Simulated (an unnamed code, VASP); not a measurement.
**Cross-check of ZrO2 between VASP and the unnamed code**

One calculation is typed for both programs; each brings its own data sets and cutoff. How far apart do they land?

Method: plane waves, with VASP 6.6.1 beside it; relaxation of cell and atoms at r2SCAN, in the unnamed code.

## 1. Set-up

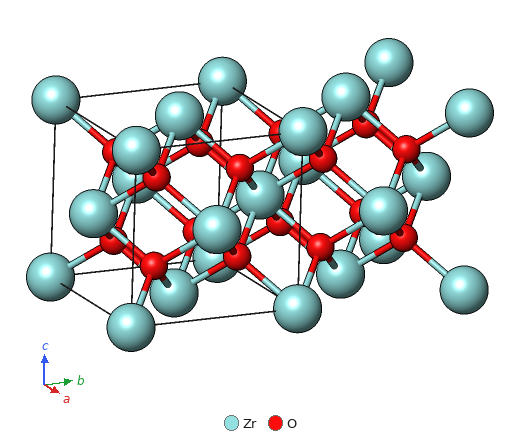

The cell as given, slightly off an axis (zirconium light teal, oxygen red). 1×2×1 cells are drawn. This picture shows the conventional cell, with its axes. Some periodic images of atoms are drawn too.

Coordinates:

```
Zr O
1.0
     0.00000    2.54500    2.54500
     2.54500    0.00000    2.54500
     2.54500    2.54500    0.00000
Zr O
1 2
Direct
  0.00000 0.00000 0.00000
  0.25000 0.25000 0.25000
  0.75000 0.75000 0.75000
```

## 2. VASP: relaxation of cell and atoms, r2SCAN

The relaxed volume is the usual yardstick between codes: its relative difference is about their pressure difference at one cell divided by the bulk modulus.

Lines of VASP's logs that name or quote its potential files are left out.

The input, INCAR:

```
SYSTEM = ZrO2
PREC = Accurate
ENCUT = 560
EDIFF = 1E-06
NELM = 100
ISMEAR = -1
SIGMA = 0.05
LREAL = .FALSE.
ALGO = Normal
METAGGA = R2SCAN
LASPH = .TRUE.
NBANDS = 18
LORBIT = 11
LWAVE = .FALSE.
LCHARG = .FALSE.
KPAR = 2
IBRION = 2
NSW = 60
ISIF = 3
EDIFFG = -0.01
```

The input, POSCAR:

```
ZrO2
1.0
    0.0000000000      2.5450000000      2.5450000000
    2.5450000000      0.0000000000      2.5450000000
    2.5450000000      2.5450000000      0.0000000000
Zr O
1 2
Direct
    0.0000000000      0.0000000000      0.0000000000
    0.2500000000      0.2500000000      0.2500000000
    0.7500000000      0.7500000000      0.7500000000
```

The input, KPOINTS:

```
Automatic mesh
0
Gamma
8 8 8
0 0 0
```

Potentials, in the order of the species: Zr_sv and O (PBE family, release 64).

On the command line:

```
$ mpirun -np 2 vasp_std
```

Numbers of over 12 decimals in the logs are rounded to 6 here.

The program printed:

```text
[banner, memory and clock lines left out]
running    2 mpi-ranks, on    1 nodes
 distrk:  each k-point on    1 cores,    2 groups
 distr:  one band on    1 cores,    1 groups

 POSCAR found type information on POSCAR ZrO
 POSCAR found :  2 types and       3 ions
|                                                                             |
|               ----> ADVICE to this user running VASP <----                  |
|                                                                             |
|     You enforced a specific xc type in the INCAR file but a different       |
|     [... a line on the potential file left out ...]
|     I HOPE YOU KNOW WHAT YOU ARE DOING!                                     |
|                                                                             |

 LDA part: xc-table for (None), standard interpolation
 POSCAR, INCAR and KPOINTS ok, starting setup
 FFT: planning ... GRIDC
 FFT: planning ... GRID_SOFT
 FFT: planning ... GRID
 WAVECAR not read
 entering main loop
       N       E                     dE             d eps       ncg     rms          rms(c)
DAV:   1     0.172474929667E+03    0.17247E+03   -0.15297E+04  1044   0.147E+03
DAV:   2    -0.511462036213E+02   -0.22362E+03   -0.21776E+03  1274   0.381E+02
DAV:   3    -0.615371809964E+02   -0.10391E+02   -0.10349E+02  1518   0.767E+01
DAV:   4    -0.618829914850E+02   -0.34581E+00   -0.34541E+00  1492   0.108E+01
DAV:   5    -0.618883567869E+02   -0.53653E-02   -0.53645E-02  1372   0.126E+00    0.249E+01
DAV:   6    -0.456609864793E+02    0.16227E+02   -0.15123E+01  1286   0.386E+01    0.695E+00
DAV:   7    -0.458297950700E+02   -0.16881E+00   -0.14028E+00  1262   0.960E+00    0.455E+00
DAV:   8    -0.458840607279E+02   -0.54266E-01   -0.52868E-01  1100   0.561E+00    0.152E+00
DAV:   9    -0.458575323503E+02    0.26528E-01   -0.15462E-01  1108   0.289E+00    0.574E-01
DAV:  10    -0.458579563441E+02   -0.42399E-03   -0.13219E-02  1072   0.115E+00    0.469E-01
DAV:  11    -0.458578695142E+02    0.86830E-04   -0.48995E-03  1114   0.590E-01    0.855E-02
DAV:  12    -0.458577719763E+02    0.97538E-04   -0.50038E-04  1232   0.192E-01    0.583E-02
DAV:  13    -0.458577677055E+02    0.42708E-05   -0.36078E-05  1178   0.548E-02    0.258E-03
DAV:  14    -0.458577675654E+02    0.14015E-06   -0.85236E-07   808   0.675E-03
   1 F= -.45857768E+02 E0= -.45857768E+02  d E =-.458578E+02
 curvature:   0.00 expect dE= 0.000E+00 dE for cont linesearch  0.000E+00
 trial: gam= 0.00000 g(F)=  0.231E-48 g(S)=  0.516E-04 ort = 0.000E+00 (trialstep = 0.100E+01)
 search vector abs. value=  0.516E-04
 bond charge predicted
       N       E                     dE             d eps       ncg     rms          rms(c)
DAV:   1    -0.458580743019E+02   -0.30660E-03   -0.11439E-02  1110   0.105E+00    0.199E-01
DAV:   2    -0.458578156901E+02    0.25861E-03   -0.97044E-04  1208   0.260E-01    0.795E-02
DAV:   3    -0.458577547440E+02    0.60946E-04   -0.15156E-04  1340   0.109E-01    0.145E-02
DAV:   4    -0.458577520352E+02    0.27088E-05   -0.28334E-05  1720   0.386E-02    0.151E-02
DAV:   5    -0.458577525295E+02   -0.49434E-06   -0.13762E-06   822   0.892E-03
   2 F= -.45857753E+02 E0= -.45857753E+02  d E =0.150358E-04
 trial-energy change:    0.000015  1 .order    0.000007   -0.000052    0.000066
 step:   0.3493(harm=  0.4369)  dis= 0.00000  next Energy=   -45.857776 (dE=-0.869E-05)
 bond charge predicted
       N       E                     dE             d eps       ncg     rms          rms(c)
DAV:   1    -0.458579135674E+02   -0.16153E-03   -0.49603E-03  1112   0.690E-01    0.130E-01
DAV:   2    -0.458578006926E+02    0.11287E-03   -0.42395E-04  1230   0.170E-01    0.521E-02
DAV:   3    -0.458577735057E+02    0.27187E-04   -0.65955E-05  1338   0.717E-02    0.961E-03
DAV:   4    -0.458577734613E+02    0.44397E-07   -0.12017E-05  1710   0.252E-02    0.991E-03
DAV:   5    -0.458577753707E+02   -0.19094E-05   -0.54965E-07   602   0.594E-03    0.351E-03
DAV:   6    -0.458577769262E+02   -0.15555E-05   -0.14729E-06   924   0.591E-03    0.937E-04
DAV:   7    -0.458577769142E+02    0.11987E-07   -0.10282E-07   528   0.237E-03
   3 F= -.45857777E+02 E0= -.45857777E+02  d E =-.934886E-05
 curvature:  -0.21 expect dE=-0.488E-07 dE for cont linesearch -0.488E-07
 trial: gam=-0.06217 g(F)=  0.760E-50 g(S)=  0.229E-06 ort = 0.344E-05 (trialstep = 0.870E+00)
 search vector abs. value=  0.112E-08
 reached required accuracy - stopping structural energy minimisation
```

Parts of OUTCAR (step 2):

```text
ion  position               nearest neighbor table
   1  0.000  0.000  0.000-   3 2.20   3 2.20   3 2.20   2 2.20   3 2.20   2 2.20   2 2.20   2 2.20

  LATTYP: Found a face centered cubic cell.
 ALAT       =     5.0900000000

 Subroutine GETGRP returns: Found 48 space group operations
 (whereof 48 operations were pure point group operations)

The static configuration has the point symmetry O_h .

 Found     29 irreducible k-points:

   k-points           NKPTS =     29   k-points in BZ     NKDIM =     29   number of bands    NBANDS=     18

   dimension x,y,z NGX =    28 NGY =   28 NGZ =   28
   dimension x,y,z NGXF=    56 NGYF=   56 NGZF=   56

   ENCUT  =  560.0 eV  41.16 Ry    6.42 a.u.   6.94  6.94  6.94*2*pi/ulx,y,z

   NELECT =      24.0000    total number of electrons

 k-points in reciprocal lattice and weights: Automatic mesh
   0.00000000  0.00000000  0.00000000       0.002
   0.12500000  0.00000000  0.00000000       0.016
   0.25000000  0.00000000  0.00000000       0.016
   0.37500000  0.00000000  0.00000000       0.016
   0.50000000  0.00000000  0.00000000       0.008
   0.12500000  0.12500000  0.00000000       0.012
   0.25000000  0.12500000  0.00000000       0.047
   0.37500000  0.12500000  0.00000000       0.047
   0.50000000  0.12500000  0.00000000       0.047
[...]
-0.37500000  0.50000000  0.12500000       0.023
  -0.25000000  0.50000000  0.25000000       0.012

 average (electrostatic) potential at core
       1 -81.2593       2 -70.1799       3 -70.1799

 E-fermi :   7.8834

 k-point     1 :       0.0000    0.0000    0.0000
  band No.  band energies     occupation
    ...
      8       1.5928      2.00000
      9       1.5928      2.00000
     10       6.3591      2.00000
     11       6.3591      2.00000
     12       6.3591      2.00000
     13      10.7775      0.00000
     14      10.7775      0.00000
     15      14.0808      0.00000
     16      16.8736      0.00000
     17      16.8736      0.00000
    ...

 k-point     2 :       0.1250    0.0000    0.0000
  band No.  band energies     occupation
    ...
      8       1.7460      2.00000
      9       2.0135      2.00000
     10       5.9942      2.00000
     11       6.0927      2.00000
     12       6.0927      2.00000
     13      11.0490      0.00000
     14      11.0490      0.00000
     15      14.5364      0.00000
     16      16.3498      0.00000
     17      16.6382      0.00000
    ...

 k-point     3 :       0.2500    0.0000    0.0000
  band No.  band energies     occupation
    ...
      8       2.1242      2.00000
      9       3.0084      2.00000
     10       5.2593      2.00000
     11       5.6072      2.00000
     12       5.6072      2.00000
     13      11.4466      0.00000
     14      11.4466      0.00000
     15      14.2442      0.00000
     16      16.2001      0.00000
     17      16.2001      0.00000
    ...

  Total        0.0021784      0.0021784      0.0021784      0.0000000     -0.0000000      0.0000000
  in kB        0.1058058      0.1058058      0.1058058      0.0000000     -0.0000000      0.0000000
  external PRESSURE =       0.1058058 kB  Pullay stress =       0.0000000 kB

  energy-cutoff  :      560.00
  volume of cell :       32.99
      direct lattice vectors                 reciprocal lattice vectors
    -0.000000000  2.545467497  2.545467497    -0.196427572  0.196427572  0.196427572
     2.545467497  0.000000000  2.545467497     0.196427572 -0.196427572  0.196427572
     2.545467497  2.545467497  0.000000000     0.196427572  0.196427572 -0.196427572

 POSITION                                       TOTAL-FORCE (eV/Angst)
 -----------------------------------------------------------------------------------
      0.00000      0.00000      0.00000        -0.000000     -0.000000     -0.000000
      1.27273      1.27273      1.27273        -0.000000      0.000000     -0.000000
      3.81820      3.81820      3.81820         0.000000      0.000000      0.000000
 -----------------------------------------------------------------------------------
    total drift:                                0.000000      0.000000      0.000000

  FREE ENERGIE OF THE ION-ELECTRON SYSTEM (eV)
  ---------------------------------------------------
  free  energy   TOTEN  =       -45.8577769142 eV

  energy  without entropy=      -45.8577769142  energy(sigma->0) =      -45.85777691

 reached required accuracy - stopping structural energy minimisation

 total charge
# of ion       s       p       d       tot
------------------------------------------
    1        2.161   6.051   1.235   9.447
    2        1.567   3.570   0.000   5.137
    3        1.567   3.570   0.000   5.137
--------------------------------------------------
tot          5.295  13.191   1.235  19.722

[... 3 further parts left out ...]
```

CONTCAR:

```
ZrO2
   1.00000000000000
    -0.0000000000000000    2.5454674971407663    2.5454674971407663
     2.5454674971407663    0.0000000000000000    2.5454674971407663
     2.5454674971407663    2.5454674971407663    0.0000000000000000
  Zr              O
     1     2
Direct
     0.0000000000000000    0.0000000000000000    0.0000000000000000
     0.2500000000000000    0.2500000000000000    0.2500000000000000
     0.7500000000000000    0.7500000000000000    0.7500000000000000
```

## 3. The unnamed code: relaxation of cell and atoms, r2SCAN

The unnamed code runs on its default PAW (the set named soft_2) files.

The same cell, functional, mesh and smearing now go to the unnamed code, which takes its cutoff from its data sets.

The input, input.yaml:

```yaml
crystal:
  lattice:
    - [0.0, 2.545, 2.545]
    - [2.545, 0.0, 2.545]
    - [2.545, 2.545, 0.0]
  atoms:
    - { symbol: Zr, position: [0.0, 0.0, 0.0] }
    - { symbol: O, position: [0.25, 0.25, 0.25] }
    - { symbol: O, position: [0.75, 0.75, 0.75] }
hamiltonian:
  xc: r2scan
  pseudopotentials: { kind: paw }
kpoints:
  mp_grid: { grid: [8, 8, 8] }
scf:
  occupations: { method: fermi_dirac, width: 0.05 }
relax:
  f_tol: 0.01
  max_steps: 60
  cell: { stress_tol: 0.05 }
output:
  forces: true
  stress: true
  write_density: true
  write_potential: true
  elf: true
  volumetric_format: npy
```

On the command line:

```
$ dft run input.yaml --threads 4 --pin off --max-ram 9216MiB --backend cpu --events-out ev --progress --plain --runs-dir out
```

The program printed:

```text
Engine: dft, aarch64-unknown-linux-gnu
Pseudopotentials: kind: paw
Pseudopotential: Zr, paw, valence charge 12, recommended cutoff 500 eV (meta_gga), Zr.paw
Pseudopotential: O, paw, valence charge 6, recommended cutoff 500 eV (meta_gga), O.paw
Functional definition: r2SCAN
  parameter k0 = 0.174
  parameter k1 = 0.065
  parameter a1 = 4.9479
  exchange = r2scan_x(k0 = k0, k1 = k1, a1 = a1)
  correlation = r2scan_c
Crystal: 3 atoms, lattice volume = 32.968 Å³
Basis set: ecut = 500 eV, 869 PW (Γ), exchange–correlation on 108×108×108 points (64 copies of the dense FFT grid, shifted against one another)
Bands: 16, of which v1, the nominal top of the filled ones, is band 12 counted from 1 (11 counted from 0)
Symmetry: 48 space group operations
Space group: Fm-3m (ITA 225), of the structure as read, at distance tolerance 3.2e-5 Å
k-points: 29 of 512
Non-local potential: Zr, projectors of the file, l = 0: 3, l = 1: 2, l = 2: 2, l = 3: 2
Non-local potential: O, projectors of the file, l = 0: 2, l = 1: 2, l = 2: 1
PAW form: soft (Blöchl's): semilocal exchange-correlation on the pseudo side does not see the compensation charge
PAW frozen core: Zr, regenerated for the run's functional (the file was generated under x = pbe(κ = 0.804, μ = 0.219515), c = pbe(β = 0.066725))
PAW frozen core: O, regenerated for the run's functional (the file was generated under x = pbe(κ = 0.804, μ = 0.219515), c = pbe(β = 0.066725))
PAW one-centre angular grid: Zr, 590 points (default); XC on 160 Gauss nodes
PAW one-centre angular grid: O, 302 points (default); XC on 160 Gauss nodes
Initial density: superposition of atomic densities (neutral atoms: chi_scale 0, normalization atom), corrected by the library's trained network
Initial wavefunctions: pseudopotential atomic-orbital guess
Functional: x = r2scan, c = r2scan; τ floored in thin density (d = 2e-4 eV/Å³)
SCF iter   1: F=—  HF=-5337.993707 eV  |F-HF|=—  |Δ(HF+E_count)|=         —  Δρ=1.64e-2  dr2=1.08e-1  dr2_τ=1.94e-1  ethr=1.77e-3  ⟨swp⟩=5.9  Hψ=2301  notcnv=0
preconditioner: auto → none  [insulator: Δε(μ)=4.235 eV  Ē_g=18.386 eV  σ=0.050 eV  W_gap=1.00  n_scr=14 (ndim 8)  ℏωp=30.3 eV  f_vac=0.025  D(μ)=0.00/eV (n_scr^D=0)  ε∞_Penn≈3.7]
SCF iter   2: F=—  HF=-5338.065461 eV  |F-HF|=—  |Δ(HF+E_count)|=   7.18e-2  Δρ=1.22e-2  dr2=2.76e-2  dr2_τ=1.03e-2  ethr=4.51e-4  ⟨swp⟩=2.7  Hψ=1063  notcnv=0
SCF iter   3: F=—  HF=-5338.059038 eV  |F-HF|=—  |Δ(HF+E_count)|=   6.42e-3  Δρ=3.33e-3  dr2=1.61e-3  dr2_τ=2.25e-4  ethr=1.15e-4  ⟨swp⟩=2.0  Hψ=779  notcnv=0
SCF iter   4: F=—  HF=-5338.059371 eV  |F-HF|=—  |Δ(HF+E_count)|=   3.33e-4  Δρ=7.90e-4  dr2=7.97e-5  dr2_τ=1.99e-5  ethr=6.71e-6  ⟨swp⟩=3.0  Hψ=827  notcnv=0
SCF iter   5: F=—  HF=-5338.059381 eV  |F-HF|=—  |Δ(HF+E_count)|=   9.68e-6  Δρ=8.95e-5  dr2=6.92e-7  dr2_τ=2.16e-7  ethr=3.32e-7  ⟨swp⟩=2.0  Hψ=641  notcnv=0
SCF iter   6: F=-5338.059382 eV  HF=-5338.059382 eV  |F-HF|=8.66e-9  |Δ(HF+E_count)|=   1.19e-6  Δρ=1.31e-5  dr2=1.68e-8  dr2_τ=7.70e-9  ethr=4.17e-10  ⟨swp⟩=8.7  Hψ=2968  notcnv=0
SCF 1 converged in 6 iterations: F = -5338.059382 eV  dr2 = 1.68e-8
  greatest PAW one-centre occupation: 0.990 electrons in one spin orbital (limit 2), on the Zr atom at site 0 (counted from 0), in its partial waves of l = 1
relax step   1: F+E_penalty+E_count = -5338.05938208 eV  Δ(F+E_penalty+E_count) = +0.000e0 eV  max|allowed force component| = 1.927e-18 eV/Å  Δτ_max = 0.0000 Å  P = -0.101 GPa  Ω = 32.968 Å³  (6 SCF iters, dr2 threshold 1.00e-7 eV, accepted)
[...]
relax step   2: F+E_penalty+E_count = -5338.05939967 eV  Δ(F+E_penalty+E_count) = -1.759e-5 eV  max|allowed force component| = 3.084e-18 eV/Å  Δτ_max = 0.0000 Å  P = +0.021 GPa  Ω = 32.952 Å³  energy of the carried Pulay correction = +1.365e-5 eV  (4 SCF iters, dr2 threshold 2.56e-8 eV, accepted)
[...]
relax step   3: F+E_penalty+E_count = -5338.05939968 eV  Δ(F+E_penalty+E_count) = -1.124e-9 eV  max|allowed force component| = 1.927e-18 eV/Å  Δτ_max = 0.0000 Å  P = +0.021 GPa  Ω = 32.952 Å³  stress off target by 2.10e-2 GPa  SCF on the basis re-selected at this cell (its energy is not comparable with the rows above)  (4 SCF iters)
basis re-selected at this cell: Δ(F+E_penalty+E_count) = -1.124e-9 eV, ΔP = -0.000 GPa vs the last step (what re-selecting the basis moved, of the pressure what is left beyond the Pulay correction that the steps carried, after the strain that the cell walked since its last selection, with what the two solves' SCF thresholds leave and, on support functions, any second-order correction that the steps lacked; it is no m [...]
SCF converged after 4 iterations
Free energy (F): -5338.059400 eV
Harris-Foulkes:  -5338.059400 eV  (|F-HF|=5.46e-12)
Internal energy: -5338.059400 eV  (E = F + TS)
E sigma→0 (E₀):  -5338.059400 eV
Fermi energy:    13.807130 eV
--- Per-component energies (eV) ---
  E_band       = -80.332666
  E_kinetic    = 689.430374
  E_local      = -1139.349722  (includes V_loc(G=0)·N_el)
  E_nonlocal   = 169.276962
  E_hartree    = 376.836269
  E_xc         = -305.742202
  E_vxc        = -426.452583  (∫ρ·V_xc dr)
  E_paw        = -3289.493099  (= ΣΔE_a)
  E_vpaw       = -152.709048  (= ΣTr[D̂ρ^β])
  E_aug_tail   = 0.001927  (compensation charges beyond the density's cutoff)
  E_vtau       = 25.796872  (kinetic-family band-sum trace: ∫τ·v_τ [+ j·A + Jᵃ·Aᵃ] dr)
  E_ewald      = -1838.791286
  E_core_change = -0.228623  (= ΣΔE_core)
  E_smearing   = -0.000000  (= −TS)
  E_closure    = 0.000000  (closes the sum)
  Σ components = -5338.059400   (vs F -5338.059400, Δ=0.00e0)
--- Forces (eV/Å), atoms counted from 1 ---
  atom   1  Zr    -0.00000000    -0.00000000     0.00000000
  atom   2  O      0.00000000     0.00000000     0.00000000
  atom   3  O      0.00000000     0.00000000     0.00000000
  max |Σ_I F_I| component: 4.63e-18 eV/Å
--- Stress (GPa, compression-positive) ---
        0.020953       0.000000      -0.000000
        0.000000       0.020953       0.000000
       -0.000000      -0.000000       0.020953
  P = ⅓ Tr σ = 0.0210 GPa (0.210 kbar)
--- Band table (eV; the first three rows and the last of 29) ---
  k-point 0: bands = [... 8 lower, 6.5277, 11.2966, 11.2966, 11.2966, 15.7326, 15.7326, 19.0354, 21.8166]
  k-point 1: bands = [... 8 lower, 6.9493, 10.9329, 11.0311, 11.0311, 16.0026, 16.0026, 19.4894, 21.2948]
  k-point 2: bands = [... 8 lower, 7.9456, 10.2006, 10.5466, 10.5466, 16.3979, 16.3979, 19.1924, 21.1450]
  k-point 28: bands = [... 8 lower, 9.4244, 9.4244, 10.4679, 11.6331, 16.7604, 16.9491, 18.6814, 18.6814]
--- Relaxed structure (2 steps of the walk, 2 accepted, 1 SCFs on fresh bases) ---
  F+E_penalty+E_count = -5338.05939968 eV   max|allowed force component| = 1.927e-18 eV/Å   (the final SCF, on the basis selected at the relaxed cell)
  cell:  # Å, volume = 32.9523 Å³
    - [0, 2.544595, 2.544595]
    - [2.544595, 0, 2.544595]
    - [2.544595, 2.544595, 0]
  atoms:
    - { symbol: Zr, position: [0, 0, 0] }
    - { symbol: O, position: [0.25, 0.25, 0.25] }
    - { symbol: O, position: [0.75, 0.75, 0.75] }
```

The job ended after 2.1 s (4 threads of Arm Neoverse V2, shared host; peak memory 0.41 GiB).

## 4. Side by side

Known differences besides the PAW data sets themselves: VASP keeps PBE cores, the unnamed code makes them for the functional; both relaxations stop at a tolerance, which leaves soft axes loose, and VASP keeps its plane-wave basis; the cutoff is 500 eV in the unnamed code and 560 eV in VASP; the unnamed code adds a Pulay correction to the stress that steers its cell, VASP none. Total energies have different zeros and are not compared.

Compared:

```
                                         quantity  unnamed  VASP  difference
                                      volume (Å³)   32.95  32.99     -0.10 %
edge a after relaxation, in the typed setting (Å)   3.599  3.600     -0.03 %
```

The walks stopped with 0.02 GPa left in the unnamed code and 0.01 GPa in VASP; each walk ends within a tolerance, so the volume difference is uncertain by about these residues over the bulk modulus, most in soft cells.

## 5. Results

| Item | Value |
| --- | --- |
| difference in volume (relaxation of cell and atoms, r2SCAN) | -0.10 % |

**Reading.** The difference in volume is -0.10 % (relaxation of cell and atoms, r2SCAN), within the 1.2 % picked in this series as the mark of a large difference, as far as the stopping tolerances let one tell. Differences of this kind measure data sets and numerical settings, not the functional's error against experiment.

[Lines on the potential files, build, host, timing and source positions are cut from VASP's logs without a mark.]

[Logs are printed without paths, hosts, clocks, repeated set-up lines and the standing remarks that a program may print on its own settings, such as how far it seeks lower states.]

[Hosts, paths, dates, database ids (printed as entryN), source tags and the programs' standing remarks are cut or masked in the printed files.]
